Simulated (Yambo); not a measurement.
# Optical absorption of SiC with and without excitons

SiC (space group P6₃mc, No. 186); a = 3.074 Å and c = 5.045 Å. Yambo solved the Bethe–Salpeter equation on PBE bands, whose empty ones were raised by 0.86 eV, with 4 filled and 4 empty bands. The dashed curve leaves the interaction of electron and hole out. All lines were widened by a Gaussian of 0.49 eV.

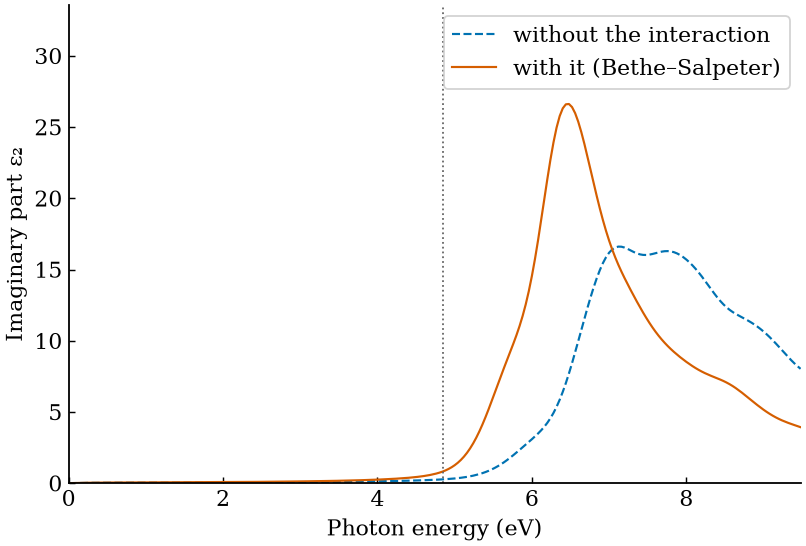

The dotted line marks the smallest vertical gap on the mesh, 4.85 eV. The interaction adds strength to the first part of the spectrum.

On a mesh of 12 × 12 × 8 k-points a binding energy isn't settled, but the trend is clear. All energies rest on the gap that was put in, which can be off by over 1 eV. Only the bands nearest the gap take part, so both curves lack strength, most of all at high energy. SiC occurs in many stackings of the same layers; this is one of them.

Unless a measurement is named, the values are calculated.

Cost of the run (Yambo, BSE, from stored screening, PBE, SiC, 4 atoms, k-mesh 12×12×8, cutoff 74 Ry, 4 empty bands): 5.6 min of wall time on 4 MPI ranks of Arm Neoverse V1, shared host. The earlier runs whose files it reads are not counted.
